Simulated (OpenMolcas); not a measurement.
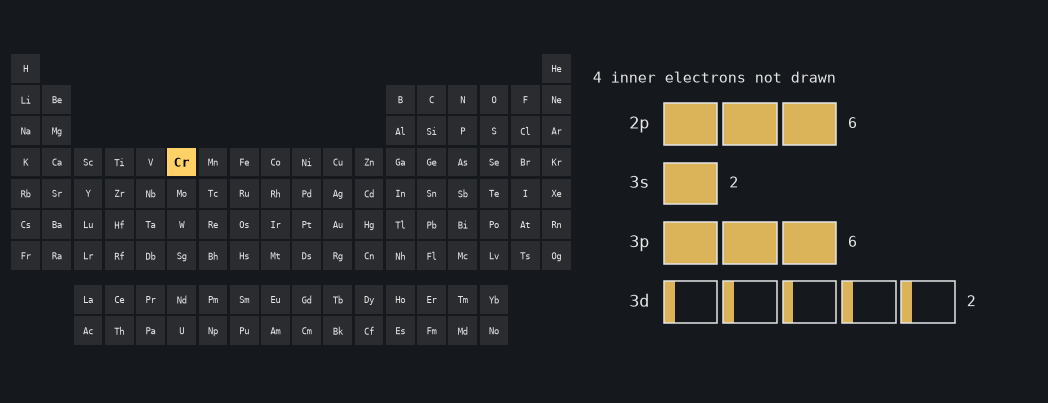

Left, the place of chromium in the periodic table; right, the outer shells of the leading configuration of the lowest level: a box for each of the 2l + 1 orbitals, shaded by the share of the shell that is filled, with the electron count at the right.

**Run report: Cr⁴⁺, multiconfigurational calculation**

- system: Cr⁴⁺, among 6 point charges of −2.2 e at 1.78 Å, octahedron (Oh), whose field is part of the energies.
- method: state-averaged CASSCF, active space 2 electrons in the shell 3d, basis ANO-RCC-VTZP, DKH2 scalar Hamiltonian, spin-orbit coupling by RASSI with atomic mean-field integrals (OpenMolcas)

Input file:
```
&GATEWAY
Coord
1

Cr 0.0 0.0 0.0
Basis=ANO-RCC-VTZP
Group=XYZ
NoMove
AngMom=0.0 0.0 0.0
AMFI
XField
3 Angstrom 0
1.780000 0.000000 0.000000 -2.200000
0.000000 1.780000 0.000000 -2.200000
0.000000 0.000000 1.780000 -2.200000
&SEWARD
&RASSCF
FileOrb=start.orb
Symmetry=1
Spin=3
nActEl=2 0 0
Inactive=3 6
Ras2=5 0
CIRoot=10 10 1
SDav=10
CIMx=300
Iter=120 100
PrWF=0.3
OrbListing=Nothing
MaxOrb=0
>>> COPY $Project.JobIph JOB001
&RASSCF
FileOrb=start.orb
Symmetry=1
Spin=1
nActEl=2 0 0
Inactive=3 6
Ras2=5 0
CIRoot=15 15 1
SDav=15
CIMx=300
Iter=120 100
PrWF=0.3
OrbListing=Nothing
MaxOrb=0
>>> COPY $Project.JobIph JOB002
&RASSI
NrOfJobIphs=2 10 15
1 2 3 4 5 6 7 8 9 10
1 2 3 4 5 6 7 8 9 10 11 12 13 14 15
IphNames
JOB001
JOB002
EJob
SpinOrbit
DIPRint=1.0
SOCoupling=1000.0
Subsets=2
Property=9
'ANGMOM' 1 'ANGMOM' 2 'ANGMOM' 3 'MLTPL  1' 1 'MLTPL  1' 2 'MLTPL  1' 3
'AMFI' 1 'AMFI' 2 'AMFI' 3
SOProperty=3
'ANGMOM' 1 'ANGMOM' 2 'ANGMOM' 3
```

The file start.orb holds starting orbitals from an earlier step. A driver script formed the levels outside the program, from RASSI's spin-orbit matrix and the active-space energies, averaged over the components of each term or state.

Command:
```bash
OMP_NUM_THREADS=1 MOLCAS_MEM=1689 MOLCAS_PROJECT=a pymolcas a.inp > a.log  # once for each step of the input, in one work folder
```

The program's output (extracts):
```
--- SEWARD ---
Basis set label: CR.ANO-RCC...6S5P3D2F1G.

      Electronic valence basis set:
      ------------------
      Associated Effective Charge  24.000000 au
      Associated Actual Charge     24.000000 au
      Nuclear Model: Point charge

      Shell  nPrim  nBasis  Cartesian Spherical Contaminant
         s      21       6        X
         p      15       5        X
         d      10       3                 X
         f       6       2                 X
         g       4       1                 X
                  Relativistic Douglas-Kroll-Hess integrals:
                    - DKH order of Hamiltonian: 2
                    - DKH order of Properties : 0
                  Atomic mean-field integrals
--- RASSCF ---
Wave function specifications:
      -----------------------------

      Number of closed shell electrons          18
      Number of electrons in active shells       2
      Max number of holes in RAS1 space          0
      Max nr of electrons in RAS3 space          0
      Number of inactive orbitals                9
      Number of active orbitals                  5
      Number of secondary orbitals              45
      Spin quantum number                      1.0
      State symmetry                             1
Orbital specifications:
      -----------------------

      Symmetry species                           1   2
                                                ag  au
      Frozen orbitals                            0   0
      Inactive orbitals                          3   6
      Active orbitals                            5   0
      RAS1 orbitals                              0   0
      RAS2 orbitals                              5   0
      RAS3 orbitals                              0   0
      Secondary orbitals                        22  23
      Deleted orbitals                           0   0
      Number of basis functions                 30  29
      Number of CSFs                            10
      Number of root(s) required                10
      Iter CI   SX   CI       RASSCF       Energy    max ROT     max BLB   max BLB  Level Ln srch  Step   QN
          iter iter root      energy       change     param      element    value   shift minimum  type update
 Nr of preliminary CI iterations:   1
      Total energies have been shifted. Add                -1000.00 au
        1   1   10    0   -61.24449484    0.00E+00   3.03E-01*   4  10 2 -5.97E-01*  0.05   0.00    SX    NO
        2   1   10    0   -61.66404781   -4.20E-01*  2.60E-02    6  12 2  1.68E-01*  0.31   0.00    SX    NO
        3   1   10    0   -61.67968146   -1.56E-02*  1.06E-02    6  12 2 -2.59E-02*  0.25   0.00    SX    NO
        4   1    9    0   -61.68039535   -7.14E-04* -3.09E-03    6  12 2  9.06E-03*  0.26   0.00    SX    NO
        5   1    8    0   -61.68044278   -4.74E-05*  8.57E-04    4  10 2 -1.99E-03*  0.26   0.79    QN   YES
        6   1    6    0   -61.68044641   -3.64E-06* -3.14E-05    3  10 1  6.44E-05   0.26   1.01    QN   YES
        7   1    5    0   -61.68044642   -6.65E-09  -7.08E-06    3  10 1  1.79E-05   0.26   1.10    QN   YES
      Convergence after  7 iterations
        8   1    5    0   -61.68044642   -1.88E-10  -7.08E-06    6  15 2  8.04E-07   0.26   1.10    QN   YES
      Natural orbitals and occupation numbers for root  1
      sym 1:   0.968373   0.031627   0.000000   0.968373   0.031627
      Natural orbitals and occupation numbers for root  2
      sym 1:   0.968422   0.968422  -0.000000   0.031578   0.031578
      Natural orbitals and occupation numbers for root  3
      sym 1:   0.123833   0.876167  -0.000000   0.876167   0.123833
::    RASSCF root number  1 Total energy:  -1061.72348444
::    RASSCF root number  2 Total energy:  -1061.72348444
::    RASSCF root number  3 Total energy:  -1061.72348444
::    RASSCF root number  4 Total energy:  -1061.70097617
::    RASSCF root number  5 Total energy:  -1061.70097617
::    RASSCF root number  6 Total energy:  -1061.70097617
::    RASSCF root number  7 Total energy:  -1061.67392219
::    RASSCF root number  8 Total energy:  -1061.61905340
::    RASSCF root number  9 Total energy:  -1061.61905340
::    RASSCF root number 10 Total energy:  -1061.61905340
--- RASSCF ---
Wave function specifications:
      -----------------------------

      Number of closed shell electrons          18
      Number of electrons in active shells       2
      Max number of holes in RAS1 space          0
      Max nr of electrons in RAS3 space          0
      Number of inactive orbitals                9
      Number of active orbitals                  5
      Number of secondary orbitals              45
      Spin quantum number                      0.0
      State symmetry                             1
Orbital specifications:
      -----------------------

      Symmetry species                           1   2
                                                ag  au
      Frozen orbitals                            0   0
      Inactive orbitals                          3   6
      Active orbitals                            5   0
      RAS1 orbitals                              0   0
      RAS2 orbitals                              5   0
      RAS3 orbitals                              0   0
      Secondary orbitals                        22  23
      Deleted orbitals                           0   0
      Number of basis functions                 30  29
      Number of CSFs                            15
      Number of root(s) required                15
      Iter CI   SX   CI       RASSCF       Energy    max ROT     max BLB   max BLB  Level Ln srch  Step   QN
          iter iter root      energy       change     param      element    value   shift minimum  type update
 Nr of preliminary CI iterations:   1
      Total energies have been shifted. Add                -1000.00 au
        1   1    8    0   -61.59628138    0.00E+00   1.64E-02    7  15 1 -7.92E-03*  0.26   0.00    SX    NO
        2   1    9    0   -61.59682710   -5.46E-04*  1.85E-03    6  12 2 -6.97E-03*  0.25   0.00    SX    NO
        3   1    7    0   -61.59685268   -2.56E-05*  8.17E-04    1  10 2 -7.50E-04*  0.25   0.00    SX    NO
        4   1    7    0   -61.59685422   -1.54E-06* -1.42E-04    6  12 2 -4.42E-04*  0.25   0.00    SX    NO
        5   1    6    0   -61.59685432   -1.04E-07*  4.09E-05    6  12 2  7.82E-05   0.25   0.81    QN   YES
        6   1    5    0   -61.59685433   -7.96E-09   3.10E-06    3  10 1 -5.70E-06   0.25   1.04    QN   YES
      Convergence after  6 iterations
        7   1    5    0   -61.59685433   -6.48E-11   3.10E-06    3  10 1 -1.10E-06   0.25   1.04    QN   YES
      Natural orbitals and occupation numbers for root  1
      sym 1:   0.000000   0.751978   0.251356   0.748154   0.248512
      Natural orbitals and occupation numbers for root  2
      sym 1:   0.000209   0.168463   0.782037   0.840243   0.209048
      Natural orbitals and occupation numbers for root  3
      sym 1:   0.000001   0.810069   0.813508   0.187014   0.189408
::    RASSCF root number  1 Total energy:  -1061.64515610
::    RASSCF root number  2 Total energy:  -1061.64515610
::    RASSCF root number  3 Total energy:  -1061.64515610
::    RASSCF root number  4 Total energy:  -1061.64122763
::    RASSCF root number  5 Total energy:  -1061.64122763
::    RASSCF root number  6 Total energy:  -1061.59990686
::    RASSCF root number  7 Total energy:  -1061.59990686
::    RASSCF root number  8 Total energy:  -1061.59990686
::    RASSCF root number  9 Total energy:  -1061.58917601
::    RASSCF root number 10 Total energy:  -1061.58917601
::    RASSCF root number 11 Total energy:  -1061.58917601
::    RASSCF root number 12 Total energy:  -1061.58892304
::    RASSCF root number 13 Total energy:  -1061.57664538
::    RASSCF root number 14 Total energy:  -1061.57664538
::    RASSCF root number 15 Total energy:  -1061.42542900
--- RASSI ---
SPIN-FREE ENERGIES:
  (Shifted by EMIN (a.u.) =      -1061.7234844386)

 SF State       Relative EMIN(au)   Rel lowest level(eV)    D:o, cm**(-1)      L_eff

     1             0.0000000000        0.0000000000              0.0000         3.0
     2             0.0000000000        0.0000000000              0.0000         3.0
     3             0.0000000000        0.0000000000              0.0000         3.0
     4             0.0225082725        0.6124812973           4939.9948         3.0
     5             0.0225082725        0.6124812973           4939.9948         3.0
     6             0.0225082725        0.6124812973           4939.9948         3.0
     7             0.0495622501        1.3486575294          10877.6566         3.0
    11             0.0783283385        2.1314226730          17191.0832         2.3
    12             0.0783283385        2.1314226730          17191.0832         2.3
    13             0.0783283385        2.1314226730          17191.0832         2.3
    14             0.0822568073        2.2383217545          18053.2825         2.6
    15             0.0822568073        2.2383217545          18053.2825         2.6
    10             0.1044310429        2.8417134451          22919.9646         1.0
     8             0.1044310429        2.8417134451          22919.9646         1.0
     9             0.1044310429        2.8417134451          22919.9646         1.0
    16             0.1235775784        3.3627172174          27122.1435         3.8
    17             0.1235775784        3.3627172174          27122.1435         3.8
    18             0.1235775784        3.3627172174          27122.1435         3.8
    19             0.1343084297        3.6547185568          29477.2931         4.0
    20             0.1343084297        3.6547185568          29477.2931         4.0
    21             0.1343084297        3.6547185568          29477.2931         4.0
    22             0.1345613995        3.6616022146          29532.8135         3.9
    23             0.1468390546        3.9956942301          32227.4474         3.6
    24             0.1468390546        3.9956942301          32227.4474         3.6
    25             0.2980554374        8.1105016290          65415.6072         0.5
     Dipole printing threshold changed to   1.00000000E+00
Eigenvalues of complex Hamiltonian:
   -----------------------------------
  (Shifted by EMIN (a.u.) =      -1061.7234844386)

 SO State       Relative EMIN(au)   Rel lowest level(eV)    D:o, cm**(-1)     J-value

     1            -0.0013740194        0.0000000000              0.0000         2.2
     2            -0.0013740194        0.0000000000              0.0000         1.9
     3            -0.0011959228        0.0048462571             39.0877         2.2
     4            -0.0011959228        0.0048462571             39.0877         2.2
     5            -0.0011959228        0.0048462571             39.0877         2.1
     6             0.0009788727        0.0640254559            516.4001         3.1
     7             0.0009788727        0.0640254559            516.4001         3.1
     8             0.0009788727        0.0640254560            516.4001         2.3
     9             0.0021435719        0.0957185375            772.0221         3.2
    10             0.0217810594        0.6300817929           5081.9524         2.4
    11             0.0220139165        0.6364181586           5133.0586         2.5
    12             0.0220139165        0.6364181586           5133.0586         2.4
    13             0.0220139165        0.6364181586           5133.0586         2.4
    14             0.0229560850        0.6620558703           5339.8407         2.9
    15             0.0229560850        0.6620558703           5339.8407         2.5
    16             0.0229560850        0.6620558703           5339.8407         2.9
    17             0.0230967592        0.6658838104           5370.7151         2.6
    18             0.0230967592        0.6658838105           5370.7151         3.0
    19             0.0496865235        1.3894281563          11206.4938         2.6
    20             0.0496865235        1.3894281563          11206.4938         2.8
    21             0.0496865235        1.3894281563          11206.4938         2.6
    22             0.0782861992        2.1676649771          17483.3971         1.9
    23             0.0782861992        2.1676649771          17483.3971         1.9
    24             0.0782861992        2.1676649771          17483.3971         1.4
    25             0.0821195511        2.2719757959          18324.7206         2.2
    26             0.0821195511        2.2719757959          18324.7206         1.9
    27             0.1029267317        2.8381680242          22891.3689         0.1
    28             0.1037140319        2.8595915547          23064.1613         0.7
    29             0.1037140319        2.8595915547          23064.1613         0.7
    30             0.1037140319        2.8595915547          23064.1613         1.0
    31             0.1052617963        2.9017083691          23403.8563         1.0
    32             0.1052617963        2.9017083691          23403.8563         1.8
    33             0.1052617963        2.9017083691          23403.8563         1.8
    34             0.1053029638        2.9028285946          23412.8916         1.2
    35             0.1053029638        2.9028285946          23412.8916         1.9
    36             0.1236277565        3.4014716073          27434.7187         2.9
    37             0.1236277565        3.4014716073          27434.7187         2.9
    38             0.1236277565        3.4014716073          27434.7187         3.3
    39             0.1343259687        3.6925847904          29782.7049         1.6
    40             0.1343259687        3.6925847904          29782.7049         3.8
    41             0.1343259687        3.6925847904          29782.7049         3.8
Weights of the five most important spin-orbit-free states for each spin-orbit state.

 SO State  Total energy (au)           Spin-free states, spin, and weights
 -------------------------------------------------------------------------------------------------------
    1        -0.001374       3 1.0  0.6591    2 1.0  0.1651    1 1.0  0.1649    6 1.0  0.0052    5 1.0  0.0052
    2        -0.001374       1 1.0  0.4945    2 1.0  0.4944    4 1.0  0.0069    5 1.0  0.0017    6 1.0  0.0017
    3        -0.001196       3 1.0  0.4977    1 1.0  0.4973    4 1.0  0.0019    5 1.0  0.0018    2 1.0  0.0007
    4        -0.001196       3 1.0  0.4979    2 1.0  0.4972    4 1.0  0.0019    6 1.0  0.0018    1 1.0  0.0006
    5        -0.001196       1 1.0  0.4978    2 1.0  0.4978    6 1.0  0.0019    5 1.0  0.0019   11 0.0  0.0003
    6         0.000979       3 1.0  0.4978    2 1.0  0.2642    1 1.0  0.2337    4 1.0  0.0021    6 1.0  0.0011
    7         0.000979       3 1.0  0.4978    1 1.0  0.2642    2 1.0  0.2337    4 1.0  0.0021    5 1.0  0.0011
    8         0.000979       1 1.0  0.4979    2 1.0  0.4978    5 1.0  0.0021    6 1.0  0.0021    3 1.0  0.0001
    9         0.002144       2 1.0  0.3333    1 1.0  0.3333    3 1.0  0.3333   22 0.0  0.0001    9 1.0  0.0000
   10         0.021781       4 1.0  0.3333    6 1.0  0.3333    5 1.0  0.3333    2 1.0  0.0000    3 1.0  0.0000
   11         0.022014       6 1.0  0.4946    5 1.0  0.4946    7 1.0  0.0058    2 1.0  0.0020    1 1.0  0.0020
   12         0.022014       4 1.0  0.4946    6 1.0  0.2897    5 1.0  0.2049    7 1.0  0.0058    3 1.0  0.0020
```

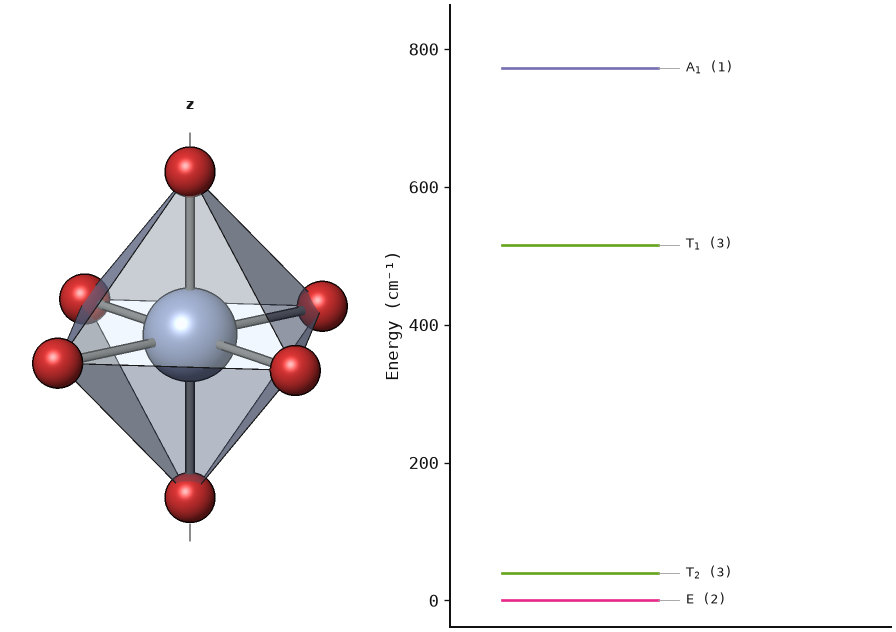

Cr⁴⁺ (3d²) among 6 point charges of −2.2 e at 1.78 Å, arranged as: octahedron (Oh), with its levels. Labels give the representation in O, Td, D4 or D3 as the site allows (double group for half-integer spin) where it could be assigned and, in brackets, the degeneracy; spin-free states, where drawn, share the zero of the spin-orbit levels. The ground level is E, doubly degenerate, 100 % from states of spin multiplicity 3. Its principal g values are all close to zero. The next level lies at 39 cm⁻¹ (T₂).

Summary:

- outcome: converged
- energy of the lowest spin-free term: −1061.72348 hartree
- energy of the lowest spin-orbit level: −1061.72486 hartree
- largest spread among components of a term: 0.0 cm⁻¹
- hardware: 1 thread of Arm Neoverse V1, 112 GiB of memory available, shared host
- wall time: 5.1 s

Remarks:

Without dynamic correlation the splittings between terms come out too large, often by 20 to 50 %. To bear in mind: point charges lack covalency, field too small at true ligand charges.
